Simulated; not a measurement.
**Formation energy and levels of the substitutional impurity Si_Ga in Ga2O3 (C2/m)**

Aim: at which Fermi levels does Si_Ga in Ga2O3 (C2/m) change its charge? The model is a cell of 120 host atoms with 1 Ga taken out and 1 Si put in.

Method: place-levels on r2SCAN runs: charge-transition levels and formation energies with image-charge correction and potential alignment at the atomic sites; PAW set soft_1.

The experiments to compare with:

For Ga2O3, monoclinic beta (nominally undoped (010) EFG wafer, 0.65 mm thick, 300 K), “Theoretical and experimental investigation of optical absorption anisotropy in beta-Ga2O3” (2015, arxiv:1511.02601) gives, by polarised optical absorption, Tauc extrapolation: band gap (optical absorption edge, E parallel to c) 4.54 eV [Absorption onset of a 0.65 mm thick n-type wafer at room temperature, not a fitted …].

### 1. The structure

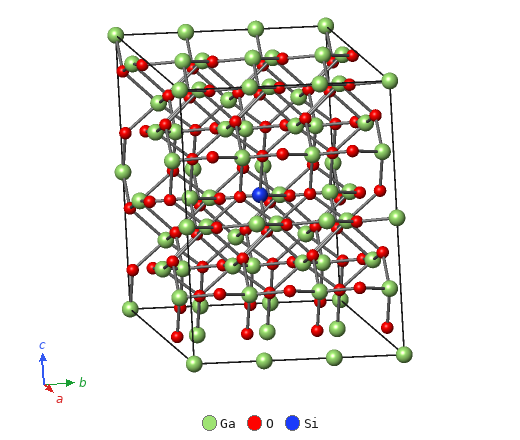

The starting structure, seen slightly off an axis (gallium green, oxygen red, silicon blue). Bonds to atoms that aren't drawn are left out. Some periodic images of atoms are drawn too.

The cell holds 120 atoms: 47 Ga, 72 O and 1 Si. Its edges and angles: a = 12.253 Å, b = 9.117 Å, c = 11.616 Å, α = 90.0°, β = 103.8°, γ = 90.0°. It derives from Ga2O3 (space group C2/m). Nearest the centre at fractional (0.591, 0.500, 0.397): Si48 at 0.00 Å, O78 at 1.83 Å, O90 at 1.84 Å, O50 at 1.84 Å, O56 at 1.87 Å, Ga88 at 3.04 Å, Ga8 at 3.04 Å, Ga42 at 3.28 Å.

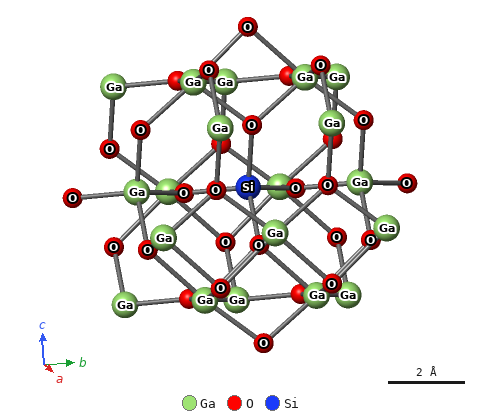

The atoms within 5 Å of the centre.

Known beforehand: the electronic dielectric constant, (4.07, 4.18, 4.18), and the static one, principal values (10.78, 10.83, 13.86), computed on the host (DFPT, PBEsol, on the r2SCAN cell), and a cell off the functional's own equilibrium shifts the ionic part.

The cell's shortest repeat is 9.1 Å.

### 2. The runs of each charge state

Levels follow from differences of total energies between charge states, each relaxed by itself.

Random displacements of about 0.05 Å break the site symmetry at the start, so that the relaxation can reach a distorted minimum if there is one. Forces are taken at one point at (¼, ¼, ¼). The cell holds 1 electron more than the neutral one, with a uniform background that keeps it neutral on the whole.

The sampling was tested on the host first: at the k-points planned (1x1x1 shifted 0.25 0.25 0.25) its energy lies 0.000 eV an atom from the dense-mesh value, under the bound of 0.02 eV set for this test; that bounds the host's error, not the defect's.

One state's input; the others differ in charge, spin, start and seed, and in occupations where the table says so.

The input, qm1.relax/input.yaml:

```yaml
crystal:
  lattice:
    - [12.25319083, 0.0, -0.00523009]
    - [0.0, 9.11688287, 0.0]
    - [-2.76692459, 0.0, 11.28190484]
  atoms:
    - { symbol: Ga, position: [0.34129147, 0.0, 0.34277278] }
    - { symbol: Ga, position: [0.84129147, 0.16666667, 0.34277278] }
[... 5 atom lines left out ...]
    - { symbol: Ga, position: [0.5905239, 0.16666667, 0.39740365] }
[... 32 atom lines left out ...]
    - { symbol: Ga, position: [0.34129147, 0.33333333, 0.34277278] }
    - { symbol: Ga, position: [0.84129147, 0.5, 0.34277278] }
[... 1 atom line left out ...]
    - { symbol: Ga, position: [0.65870853, 0.33333333, 0.15722722] }
[... 3 atom lines left out ...]
    - { symbol: Si, position: [0.5905239, 0.5, 0.39740365] }
[... 1 atom line left out ...]
    - { symbol: O, position: [0.503746, 0.33333333, 0.37190185] }
    - { symbol: O, position: [0.496254, 0.33333333, 0.12809815] }
[... 1 atom line left out ...]
    - { symbol: O, position: [0.32666853, 0.5, 0.21823812] }
[... 2 atom lines left out ...]
    - { symbol: O, position: [0.67333147, 0.5, 0.28176188] }
[... 2 atom lines left out ...]
    - { symbol: O, position: [0.33580996, 0.5, 0.44544077] }
    - { symbol: O, position: [0.83580996, 0.33333333, 0.44544077] }
[... 3 atom lines left out ...]
    - { symbol: Ga, position: [0.65870853, 0.33333333, 0.65722722] }
[... 13 atom lines left out ...]
    - { symbol: O, position: [0.66419004, 0.5, 0.55455923] }
[... 2 atom lines left out ...]
    - { symbol: Ga, position: [0.34129147, 0.66666667, 0.34277278] }
[... 2 atom lines left out ...]
    - { symbol: Ga, position: [0.65870853, 0.66666667, 0.15722722] }
[... 3 atom lines left out ...]
    - { symbol: Ga, position: [0.5905239, 0.83333333, 0.39740365] }
[... 1 atom line left out ...]
    - { symbol: O, position: [0.503746, 0.66666667, 0.37190185] }
    - { symbol: O, position: [0.496254, 0.66666667, 0.12809815] }
[... 8 atom lines left out ...]
    - { symbol: O, position: [0.83580996, 0.66666667, 0.44544077] }
[... 3 atom lines left out ...]
    - { symbol: Ga, position: [0.65870853, 0.66666667, 0.65722722] }
[... 15 atom lines left out ...]
    - { symbol: O, position: [0.83580996, 0.66666667, 0.94544077] }
  host:
    repeats: [1, 3, 2]
    atoms:
      - { symbol: Ga, position: [0.34129147, 0.0, 0.68554557] }
      - { symbol: Ga, position: [0.84129147, 0.5, 0.68554557] }
      # ... 18 more atoms of the perfect host
total_charge: -1
basis:
  ecutwfc: 500
  xc_grid: 2
hamiltonian:
  xc: r2scan
  pseudopotentials: { kind: paw, paw: { folder: soft_1 } }
kpoints:
  mp_grid: { grid: [1, 1, 1], shift: [0.25, 0.25, 0.25] }
scf:
  occupations: { method: fixed }
  max_iter: 80
output:
  forces: true
  charged_corrections:
    epsilon: [4.07, 4.18, 4.18]
    static_epsilon: [[11.02, 0.0, -0.83], [0.0, 10.83, 0.0], [-0.83, 0.0, 13.62]]
    defect_position: [0.590524, 0.5, 0.397404]
relax:
  f_tol: 0.02
  max_steps: 80
  random_displacement: { amplitude: 0.05, seed: 636 }
checkpoint:
  write: "../qm1.relax.run"
  compress: false
  write_wavefunctions: true
  write_every: 100000
```

The run is started by

```console
dft run input.yaml --threads 32 --pin off --max-ram 56524MiB --backend cuda --events-out ev --progress --plain --runs-dir out --max-vram 78GiB
```

Defect states can disperse in a cell of this size, so the energy is taken again at a 2×2×2 shifted mesh, on the relaxed structure.

The run of this state that the levels use, under r2SCAN:

The input, qm1.point/input.yaml:

```yaml
crystal:
  checkpoint: "../qm1.relax.run"
  host: checkpoint
total_charge: -1
basis:
  ecutwfc: 500
  xc_grid: 2
hamiltonian:
  xc: r2scan
  pseudopotentials: { kind: paw, paw: { folder: soft_1 } }
kpoints:
  mp_grid: { grid: [2, 2, 2], shift: [0.5, 0.5, 0.5] }
scf:
  occupations: { method: fermi_dirac, width: 0.01 }
  max_iter: 80
output:
  forces: true
  eigenvalues: true
  charged_corrections:
    epsilon: [4.07, 4.18, 4.18]
    static_epsilon: [[11.02, 0.0, -0.83], [0.0, 10.83, 0.0], [-0.83, 0.0, 13.62]]
    defect_position: [0.590524, 0.5, 0.397404]
  eigenstates: { localisation: true }
  populations: true
  band_densities: [{ bands: [v1, v1] }, { bands: [c1, c1] }]
  write_density: true
  write_potential: true
  volumetric_format: npy
  elf: true
checkpoint:
  read: "../qm1.relax.run"
  write: "../qm1.point.run"
  compress: false
  write_wavefunctions: false
  write_every: 100000
```

Relaxations under r2SCAN at one point at (¼, ¼, ¼); times on 1 × NVIDIA GB200 with 32 threads of Arm Neoverse V2, shared host:

| charge | moment (μB) | occupations | outcome | steps | largest displacement against the far atoms (Å) | time |
| --- | --- | --- | --- | --- | --- | --- |
| −1 | 0 | fixed | converged | 7 | 0.23 | 11 s |
| 0 | 1 | fixed | converged | 6 | 0.23 | 17 s |
| +1 | 0 | fixed | converged | 6 | 0.23 | 10 s |
| −1 | 2 | fixed | converged | 8 | 0.23 | 20 s |

Single points under r2SCAN at a 2×2×2 shifted mesh; times on 1 × NVIDIA GB200 with 32 threads of Arm Neoverse V2, shared host:

| charge | moment (μB) | occupations | outcome | time |
| --- | --- | --- | --- | --- |
| −1 | 0 | fermi-dirac | converged | 8 s |
| 0 | 1 | fermi-dirac | converged | 18 s |
| +1 | 0 | fermi-dirac | converged | 7 s |
| −1 | 2 | fermi-dirac | converged | 18 s |

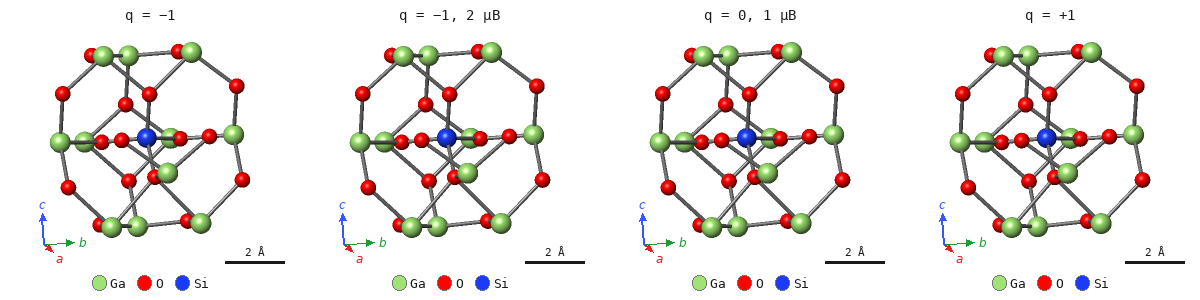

The structures near the centre after relaxation with r2SCAN, by charge.

Distances (Å) from Si48 to the nearest atoms after relaxation with r2SCAN:

| charge | moment (μB) | 1. | 2. | 3. | 4. | 5. | 6. |
| --- | --- | --- | --- | --- | --- | --- | --- |
| −1 | 0 | O 1.64 | O 1.65 | O 1.65 | O 1.66 | Ga 3.02 | Ga 3.02 |
| −1 | 2 | O 1.64 | O 1.65 | O 1.65 | O 1.66 | Ga 3.02 | Ga 3.02 |
| 0 | 1 | O 1.65 | O 1.65 | O 1.65 | O 1.66 | Ga 3.02 | Ga 3.02 |
| +1 | 0 | O 1.65 | O 1.65 | O 1.65 | O 1.66 | Ga 3.02 | Ga 3.02 |

### 3. place-levels, r2SCAN

A charged cell interacts with its images and the background, and its potential has another zero than the host's. place-levels removes the first by a point-charge model, screened by the static dielectric constant since the ions have relaxed around the charge, and the second by comparing potentials at atoms far from the defect.

The host is a run of the defect-free crystal in the same cutoffs, grids and k-points, so that basis and sampling errors cancel in part in the differences. Its band edges come from a run of the primitive cell that searches the zone for them. The host is run in a cell of 20 atoms on a matching mesh. Chemical potentials are energies per atom of Ga (alpha-Ga (Cmce)) and Si (diamond), run with the same functional and cutoff.

The input, levels.point.yaml:

```yaml
host:
  run: host.point.run
  levels_from: { run: edges.point.run }
states: [qm1.point.run, q0_M1.point.run, qp1.point.run, qm1_M2.point.run]
geometry_from:
  qm1.point.run: qm1.relax.run
  q0_M1.point.run: q0_M1.relax.run
  qp1.point.run: qp1.relax.run
  qm1_M2.point.run: qm1_M2.relax.run
  host.point.run: host.relax.run
chemical_potentials:
  Ga:
    energy: -3790.270342
    dataset: <sha256 of the dataset>
  Si:
    energy: -639.06578
    dataset: <sha256 of the dataset>
epsilon: [4.07, 4.18, 4.18]
static_epsilon:
  - [11.02, 0.0, -0.83]
  - [0.0, 10.83, 0.0]
  - [-0.83, 0.0, 13.62]
vertical:
  - { from: qm1.point.run, to: qm1.point_neutral.run }
  - { from: qp1.point.run, to: qp1.point_neutral.run }
  - { from: qm1_M2.point.run, to: qm1_M2.point_neutral.run }
```

The run is started by

```console
dft place-levels levels.point.yaml -- --threads 32 --pin off --max-ram 56524MiB --backend cuda --max-vram 78GiB
```

Numbers of over 12 decimals in the logs are rounded to 6 here.

Output:

```text
[... repeated set-up lines and file paths are left out, and long positions are rounded to six places ...]
(+1/0) 3.050 eV above the valence edge (+3.656 eV without the band-filling correction), in the conduction band; not on the lower envelope
(0/-1) 3.044 eV above the valence edge (+3.866 eV without the band-filling correction), in the conduction band; not on the lower envelope
(+1/-1) 3.047 eV above the valence edge (+3.761 eV without the band-filling correction), in the conduction band: charges between them are lowest nowhere
formation energy of charge +1: -4.485 eV with the Fermi level at the valence edge
formation energy of charge 0: -1.435 eV with the Fermi level at the valence edge
formation energy of charge -1: +1.609 eV with the Fermi level at the valence edge
vertical -1 to 0: no energy, since no alignment is typed
  the change from vertical[0].from (qm1.point.run) to vertical[0].to (qm1.point_neutral.run): by its potential at epsilon [4.07, 4.18, 4.18] it is spread over the cell along a vector, with an rms radius of about 8.7 Å (5.7 4.4 4.9 Å across the planes of the [...]
vertical +1 to 0: no energy, since no alignment is typed
  the change from vertical[1].from (qp1.point.run) to vertical[1].to (qp1.point_neutral.run): by its potential at epsilon [4.07, 4.18, 4.18] it is spread over the cell along a vector, with an rms radius of about 8.7 Å (5.7 4.4 4.9 Å across the planes of the [...]
vertical -1 to 0: no energy, since no alignment is typed
  the change from vertical[2].from (qm1_M2.point.run) to vertical[2].to (qm1_M2.point_neutral.run): by its potential at epsilon [4.07, 4.18, 4.18] it is spread over the cell along a vector, with an rms radius of about 8.9 Å (5.5 4.4 5.4 Å across the planes of [...]
  edges by r2scan of host.levels_from (edges.point.run), its mesh sampled to repeats of 27.35 Å (the valence edge +0.028 eV and the conduction edge -0.706 eV from those of the host's own run), gap 3.035 eV; the host is sampled to repeats of 29.47 Å
  the defect's cells are sampled to repeats of 29.47 Å, like sampling
  charge +1: -219795.4038 eV with its correction of +0.103 eV, at epsilon [[11.02, 0, -0.83], [0, 10.83, 0], [-0.83, 0, 13.62]], aligned at sites: -0.0557 eV, mean over 80 atomic sites at or beyond 4.56 Å from the defect at [0.5905, 0.5000, 0.3974], with [...]
  charge 0: +0.000 eV for its dipole among its images, +0.000 omitted
  charge -1: -219772.5573 eV with its correction of +0.101 eV, at epsilon [[11.02, 0, -0.83], [0, 10.83, 0], [-0.83, 0, 13.62]], aligned at sites: +0.0568 eV, mean over 80 atomic sites at or beyond 4.56 Å from the defect at [0.5905, 0.5000, 0.3974], with [...]
  charge -1: states[3] (qm1_M2.point.run) stands 0.944 eV higher, with a moment of 2.00 μB against 0.00
[...]
of vertical[0].from (qm1.point.run): its displacements don't fall off away from the defect: farther atoms stand 0.013 Å off the host's places. [...]
  of vertical[0].to (qm1.point_neutral.run): its displacements don't fall off away from the defect: farther atoms stand 0.013 Å off the host's places. [...]
  of vertical[1].from (qp1.point.run): its displacements don't fall off away from the defect: farther atoms stand 0.012 Å off the host's places. [...]
  of vertical[1].to (qp1.point_neutral.run): its displacements don't fall off away from the defect: farther atoms stand 0.012 Å off the host's places. If it and the host are in different phases, its formation energy is
```

Wall time 0.53 s (32 threads of Arm Neoverse V2, shared host).

[end of part 1 of 2]

[Logs are printed without paths, hosts, clocks, repeated set-up lines and the standing remarks that a program may print on its own settings, such as how far it seeks lower states.]

[Hosts, paths, dates, database ids (printed as entryN), source tags and the programs' standing remarks are cut or masked in the printed files.]

[Where a table of states has a column of steps, it counts the stored structures, which are thinned; the runs took as many ionic steps or more.]

[A defect's name tells the site on which it was built; relaxed atoms can leave that site.]

[For some hosts the program warned that the k-mesh of the response run may be too coarse for force constants and the static dielectric constant; such warnings are not shown here.]
